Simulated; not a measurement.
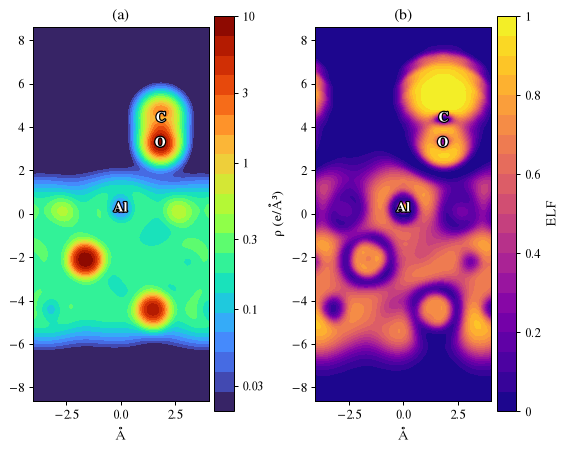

Figure 1: Ti6Al6CO (slab). (a) valence charge density (pseudo); (b) electron localisation function on the (110) plane of the calculation cell, a cut from vacuum to vacuum.

A point of a scan over the structure, not its minimum; not relaxed (largest force 1.5 eV/Å); computed without spin polarisation; PAW files of the earlier set (soft_1).

These are results of an electronic-structure code, DFT PBE+D3(BJ), scalar-relativistic, plane waves, PAW, not measurements.

Core electrons are frozen (PAW), and the valence fields are smoothed inside the atomic spheres.

What does the map show?

The plane passes through Al, O and C nuclei. Atoms just off the plane (Ti, 0.3 Å away and Al, 0.5 Å away) can leave unmarked features too. C–O (1.15 Å): ρ is about 4 e/Å³ halfway; the ELF peaks at about 0.85 between the atoms. The density dies away to nearly zero in the vacuum. The ELF also peaks beside O, away from the bonds: lone-pair regions.

Does the calculation make it a metal, or give it a gap?

It is gapless in this calculation (a metal or semimetal).

Cost: the PBE+D3(BJ) single point behind this (14 atoms in its input) took 21 s of wall time on 4 threads of Arm Neoverse V2, with a peak memory of 1.4 GiB. Command: `dft run input.yaml --threads 4 --pin off --max-ram 12288MiB --backend cpu --events-out ev --progress --plain --runs-dir out`. The host was shared with other jobs. The program was a development build.
